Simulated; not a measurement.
# CH₄FNOSi: one molecule under many settings

Aim: run CH₄FNOSi under a spread of inputs, and see what each costs and gives.

Computed with an electronic-structure code, Gaussian basis. Level: the settings change from run to run.

**1. The relaxed structure**

The geometry comes from an earlier relaxation with PBE0-D4 in a triple-zeta def2 set; it is a stationary point, not always the lowest conformer.

9 atoms, charge 0, spin multiplicity 1.

Atoms are counted from 1 here; the program's logs count them from 0.

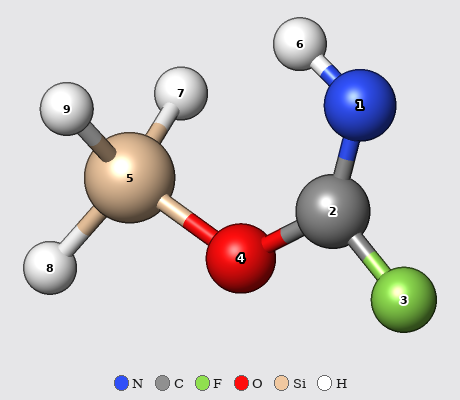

The structure; nitrogen blue, carbon grey, fluorine green, oxygen red, silicon light orange, hydrogen white; atoms are numbered from 1 in the order of the file.

**2. B97M-V/aug-pcseg-2**

Set apart from the defaults: a point charge of -1.00 e beside it.

in.yaml

```yaml
crystal:
  periodic: [false, false, false]
  atoms:
    - {symbol: N, position_ang: [1.645696, 0.938538, 0.192961]}
    - {symbol: C, position_ang: [1.378029, -0.267101, 0.000382]}
    - {symbol: F, position_ang: [2.362364, -1.137545, -0.107943]}
    - {symbol: O, position_ang: [0.226866, -0.916464, -0.129506]}
    - {symbol: Si, position_ang: [-1.279500, -0.187510, -0.070111]}
    - {symbol: H, position_ang: [0.821628, 1.525602, 0.262606]}
    - {symbol: H, position_ang: [-1.374699, 0.826091, -1.148140]}
    - {symbol: H, position_ang: [-2.236255, -1.292892, -0.267025]}
    - {symbol: H, position_ang: [-1.455528, 0.464982, 1.249674]}
basis:
  gaussian: {orbitals: aug-pcseg-2, point_charges: [{charge: -1.00, position_ang: [5.262, 0.712, -0.586]}]}
hamiltonian: {xc: {name: B97M-V}}
```

The run is started by

```sh
> dft run in.yaml --threads 2 --pin off --events-out ev --progress --plain --max-ram 4352MiB
```

The program printed:

```text
Functional definition: B97M-V
  name "B97M-V"
  cite "Mardirossian & Head-Gordon, J. Chem. Phys. 142, 074111 (2015) doi:10.1063/1.4907719"
  cite "Becke, J. Chem. Phys. 107, 8554 (1997) doi:10.1063/1.475007"
  cite "Vydrov & Van Voorhis, J. Chem. Phys. 133, 244103 (2010) doi:10.1063/1.3521275"
  # Of w^i u^j: cxij and so on, Table III.
  parameter cx00 = 1.000
  parameter cx01 = 1.308
  parameter cx02 = 1.901
  parameter cx10 = 0.416
  parameter cx11 = 3.070
  parameter css00 = 1.000
  parameter css02 = -1.855
  parameter css10 = -5.668
  parameter css32 = -20.497
  parameter css42 = -20.364
  parameter cos00 = 1.000
  parameter cos01 = 1.573
  parameter cos03 = -6.298
  parameter cos10 = 2.535
  parameter cos32 = -6.427
  parameter b = 6.0
  parameter c = 0.01
  gx(w, u) = cx00 + cx01*u + cx02*u^2 + (cx10 + cx11*u)*w
  gss(w, u) = css00 + css02*u^2 + css10*w + (css32*w^3 + css42*w^4)*u^2
  gos(w, u) = cos00 + cos01*u + cos03*u^3 + cos10*w + cos32*w^3*u^2
  exchange = spin_sum(e_x_unif_s*gx(b97_w, b97_u_x))
  correlation = spin_sum(e_c_pw_mod_same_spin*gss(b97_w, b97_u_same))
      + integral(e_c_pw_mod_opposite_spin*gos(b97_w_opposite, b97_u_opposite)) + vv10(b, c)
1356 factors; their error is unknown
mean field evaluation 1: about -15225.1181 eV, gradient 6.7e1 eV
mean field evaluation 2: about -15166.3704 eV, gradient 1.3e2 eV
mean field evaluation 4: about -15232.6168 eV, gradient 1.6e1 eV
mean field evaluation 8: about -15233.1296 eV, gradient 2.8e-1 eV
mean field evaluation 16: about -15233.0920 eV, gradient 1.0e-3 eV
mean field -15233.09202737 eV, -559.8058066452 hartree, gradient 6.7e-5 eV, S^2 0.000000; 0 other end points of the search recorded, 0 dependent functions left out
reference -15233.09214123 eV, -559.8058108293 hartree; 24, 24 occupied and 302, 302 virtual orbitals, 1356 factors
Total energy: -15233.09214123 eV, -559.8058108293 hartree
```

It took 23 s on 2 threads of Intel Xeon Platinum 8488C, shared host; peak memory 0.6 GiB.

**3. HSE06/aug-cc-pVDZ**

This run has atoms shaken by 0.03 Å, density fitting with cc-pVTZ-jkfit, a point charge of 0.50 e beside it, D3(BJ) dispersion.

in.yaml

```yaml
crystal:
  periodic: [false, false, false]
  atoms:
    - {symbol: N, position_ang: [1.707101, 0.967865, 0.220914]}
    - {symbol: C, position_ang: [1.417917, -0.272105, 0.005401]}
    - {symbol: F, position_ang: [2.393009, -1.129450, -0.127054]}
    - {symbol: O, position_ang: [0.210824, -1.001106, -0.079052]}
    - {symbol: Si, position_ang: [-1.238061, -0.231396, 0.001477]}
    - {symbol: H, position_ang: [0.840999, 1.525713, 0.281549]}
    - {symbol: H, position_ang: [-1.329250, 0.805096, -1.150301]}
    - {symbol: H, position_ang: [-2.299621, -1.296967, -0.293727]}
    - {symbol: H, position_ang: [-1.499486, 0.463759, 1.259120]}
basis:
  gaussian: {orbitals: aug-cc-pVDZ, fitting: {mean_field: cc-pVTZ-jkfit}, point_charges: [{charge: 0.50, position_ang: [6.336, -0.863, -0.879]}]}
hamiltonian: {xc: {name: HSE06}, dispersion: d3bj}
output: {forces: true}
```

Same command.

The program printed, cut to the lines that bear on the results:

```text
Functional definition: HSE06
  name "HSE06"
  cite "Heyd, Scuseria & Ernzerhof, J. Chem. Phys. 118, 8207 (2003) doi:10.1063/1.1564060"
  cite "Krukau, Vydrov, Izmaylov & Scuseria, J. Chem. Phys. 125, 224106 (2006) doi:10.1063/1.2404663"
  cite "Heyd & Scuseria, J. Chem. Phys. 120, 7274 (2004) doi:10.1063/1.1668634"
  cite "Ernzerhof & Perdew, J. Chem. Phys. 109, 3313 (1998) doi:10.1063/1.476928"
  cite "Perdew, Burke & Ernzerhof, Phys. Rev. Lett. 77, 3865 (1996) doi:10.1103/PhysRevLett.77.3865"
  parent pbe
[...]
  # The whole range is PBE's own exchange, as in plane waves. The composition of these papers is wPBEh.
[...]
557 factors; integrals over basis functions are off by at most 3.3e-1 eV
557 factors; integrals over basis functions are off by at most 3.3e-6 eV
[...]
Total energy: -15223.27098263 eV, -559.4448899080 hartree
Atom 0 at     1.707101     0.967865     0.220914 Å, force    -1.312935    -2.079304    -0.579645 eV/Å
Atom 1 at     1.417917    -0.272105     0.005401 Å, force    -1.835296     1.116476     0.574652 eV/Å
Atom 2 at     2.393009    -1.129450    -0.127054 Å, force     0.610543    -0.601954    -0.151076 eV/Å
Atom 3 at     0.210824    -1.001106    -0.079052 Å, force     4.297708     0.674341     0.175494 eV/Å
Atom 4 at    -1.238061    -0.231396     0.001477 Å, force    -3.057610     0.955393    -1.704090 eV/Å
Atom 5 at     0.840999     1.525713     0.281549 Å, force     0.406551    -0.151709     0.046446 eV/Å
Atom 6 at    -1.329250     0.805096    -1.150301 Å, force     0.196078    -0.500052     0.679209 eV/Å
Atom 7 at    -2.299621    -1.296967    -0.293727 Å, force     0.615899     0.396928     0.297662 eV/Å
Atom 8 at    -1.499486     0.463759     1.259120 Å, force     0.126509     0.173143     0.646461 eV/Å
Dipole moment:    -0.698130     0.055621     0.061934 e Å
```

It took 6.5 s on 2 threads of Intel Xeon Platinum 8488C, shared host.

Largest force 4.354 eV/Å, dipole 3.38 D.

**4. PBEsol/STO-3G**

This run has unrestricted orbitals, density fitting with cc-pVTZ-jkfit, relativity set to none.

in.yaml

```yaml
crystal:
  periodic: [false, false, false]
  atoms:
    - {symbol: N, position_ang: [1.645696, 0.938538, 0.192961]}
    - {symbol: C, position_ang: [1.378029, -0.267101, 0.000382]}
    - {symbol: F, position_ang: [2.362364, -1.137545, -0.107943]}
    - {symbol: O, position_ang: [0.226866, -0.916464, -0.129506]}
    - {symbol: Si, position_ang: [-1.279500, -0.187510, -0.070111]}
    - {symbol: H, position_ang: [0.821628, 1.525602, 0.262606]}
    - {symbol: H, position_ang: [-1.374699, 0.826091, -1.148140]}
    - {symbol: H, position_ang: [-2.236255, -1.292892, -0.267025]}
    - {symbol: H, position_ang: [-1.455528, 0.464982, 1.249674]}
basis:
  gaussian: {orbitals: STO-3G, fitting: {mean_field: cc-pVTZ-jkfit}}
magnetization: {spin_polarized: true, initial_magnetization: 0}
hamiltonian: {xc: {name: PBEsol}, pseudopotentials: {relativity: none}}
output: {forces: true}
```

The command is unchanged.

The program printed, cut to the lines that bear on the results:

```text
Functional definition: PBEsol
  name "PBEsol"
  cite "Perdew et al., Phys. Rev. Lett. 100, 136406 (2008) doi:10.1103/PhysRevLett.100.136406"
  cite "Perdew, Burke & Ernzerhof, Phys. Rev. Lett. 77, 3865 (1996) doi:10.1103/PhysRevLett.77.3865"
  parent pbesol
[...]
557 factors; integrals over basis functions are off by at most 8.5e-4 eV
[...]
mean field -14989.59609455 eV, -550.8574961615 hartree, gradient 5.6e-5 eV, S^2 0.000000; 0 other end points of the search recorded, 0 dependent functions left out
[...]
reference -14989.59611141 eV, -550.8574967813 hartree; 24, 24 occupied and 9, 9 virtual orbitals, 557 factors
Total energy: -14989.59611141 eV, -550.8574967813 hartree
Atom 0 at     1.645696     0.938538     0.192961 Å, force     3.714760     4.443836     0.780742 eV/Å
Atom 1 at     1.378029    -0.267101     0.000382 Å, force    -0.797754    -1.155550    -0.204262 eV/Å
Atom 2 at     2.362364    -1.137545    -0.107943 Å, force     2.471156    -2.227646    -0.275690 eV/Å
Atom 3 at     0.226866    -0.916464    -0.129506 Å, force    -2.114892    -3.296834    -0.550763 eV/Å
Atom 4 at    -1.279500    -0.187510    -0.070111 Å, force    -1.312045     1.057379     0.120886 eV/Å
Atom 5 at     0.821628     1.525602     0.262606 Å, force    -2.132453     1.317147     0.147841 eV/Å
Atom 6 at    -1.374699     0.826091    -1.148140 Å, force    -0.095011    -0.346348     0.395628 eV/Å
Atom 7 at    -2.236255    -1.292892    -0.267025 Å, force     0.329213     0.418807     0.070584 eV/Å
Atom 8 at    -1.455528     0.464982     1.249674 Å, force    -0.062973    -0.210791    -0.484966 eV/Å
Dipole moment:    -0.671646    -0.078492    -0.032495 e Å
```

Run time: 0.95 s. Hardware: 2 threads of Intel Xeon Platinum 8488C, shared host.

Largest force 5.844 eV/Å, dipole 3.25 D, ⟨S²⟩ 0.000.

**5. PBEsol/pcseg-2**

Set apart from the defaults: charge -1, multiplicity 2, density fitting with def2-universal-jkfit.

in.yaml, as its differences from that of step 4:

```diff
@@ -13,5 +13,6 @@
 basis:
-  gaussian: {orbitals: STO-3G, fitting: {mean_field: cc-pVTZ-jkfit}}
-magnetization: {spin_polarized: true, initial_magnetization: 0}
-hamiltonian: {xc: {name: PBEsol}, pseudopotentials: {relativity: none}}
+  gaussian: {orbitals: pcseg-2, fitting: {mean_field: def2-universal-jkfit}}
+total_charge: -1
+magnetization: {spin_polarized: true, initial_magnetization: 1}
+hamiltonian: {xc: {name: PBEsol}}
 output: {forces: true}
```

Same command.

The program printed, cut to the lines that bear on the results:

```text
Functional definition: PBEsol
  name "PBEsol"
  cite "Perdew et al., Phys. Rev. Lett. 100, 136406 (2008) doi:10.1103/PhysRevLett.100.136406"
  cite "Perdew, Burke & Ernzerhof, Phys. Rev. Lett. 77, 3865 (1996) doi:10.1103/PhysRevLett.77.3865"
  parent pbesol
[...]
506 factors; integrals over basis functions are off by at most 1.2e0 eV
[...]
mean field -15185.53860316 eV, -558.0582505383 hartree, gradient 5.7e-5 eV, S^2 0.751033; 5 other end points of the search recorded, 0 dependent functions left out
[...]
reference -15185.53865181 eV, -558.0582523261 hartree; 25, 24 occupied and 185, 186 virtual orbitals, 506 factors
Total energy: -15185.53865181 eV, -558.0582523261 hartree
Atom 0 at     1.645696     0.938538     0.192961 Å, force     1.295928     0.848152     0.163514 eV/Å
Atom 1 at     1.378029    -0.267101     0.000382 Å, force    -1.888368    -0.146088    -0.066871 eV/Å
Atom 2 at     2.362364    -1.137545    -0.107943 Å, force     1.359788    -0.859221    -0.097001 eV/Å
Atom 3 at     0.226866    -0.916464    -0.129506 Å, force     1.612635    -0.802219    -0.071585 eV/Å
Atom 4 at    -1.279500    -0.187510    -0.070111 Å, force    -2.148395     1.069115     0.092887 eV/Å
Atom 5 at     0.821628     1.525602     0.262606 Å, force    -0.565191     0.086462    -0.001310 eV/Å
Atom 6 at    -1.374699     0.826091    -1.148140 Å, force     0.165450     0.219798    -0.311962 eV/Å
Atom 7 at    -2.236255    -1.292892    -0.267025 Å, force     0.024665    -0.536513    -0.081590 eV/Å
Atom 8 at    -1.455528     0.464982     1.249674 Å, force     0.143488     0.120514     0.373919 eV/Å
Dipole moment:     0.683005    -0.197318    -0.007997 e Å
```

It took 11 s on 2 threads of Intel Xeon Platinum 8488C, shared host.

Largest force 2.402 eV/Å, ⟨S²⟩ 0.751.

(Part 1 of 2 ends here.)
